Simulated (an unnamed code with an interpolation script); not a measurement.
# Electron bands of MoSe₂, LDA and G₀W₀

MoSe₂, hexagonal, space group P6₃/mmc (No. 194), with a = 3.288 Å and c = 12.900 Å. Quasiparticle bands (G₀W₀ on LDA, by the program with an interpolation) beside the Kohn–Sham bands that they start from. The corrections were computed on a mesh of k-points and interpolated to the path. Each set has its zero at its valence-band top.

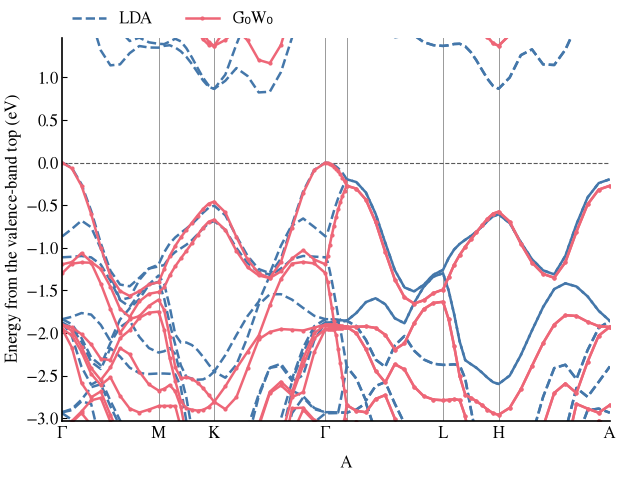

The gap on this path opens from 0.82 eV in LDA to 1.17 eV with the quasiparticle corrections. Along this path the valence-band top lies at Γ and the conduction-band bottom between Γ and K (about 50 % of the way from Γ). The highest filled band spans 1.51 eV in LDA and 1.65 eV in G₀W₀. Spin–orbit coupling isn't included.

Measured cost of this study's runs, whether or not they are used above (LDA, MoSe2, 6 atoms, k-mesh 6×6×2, cutoff 420 eV), all on 1 × NVIDIA H100 80GB HBM3 (shared by up to 6 runs) with 3 threads of AMD EPYC 7R13 (Zen 3), shared host:

| run | empty bands | screening cutoff | frequencies | wall time |
| --- | --- | --- | --- | --- |
| SCF and Wannier overlaps | – | – | – | 57 s |
| G0W0 | 503 | 150 eV | plasmon pole | 2.9 min |
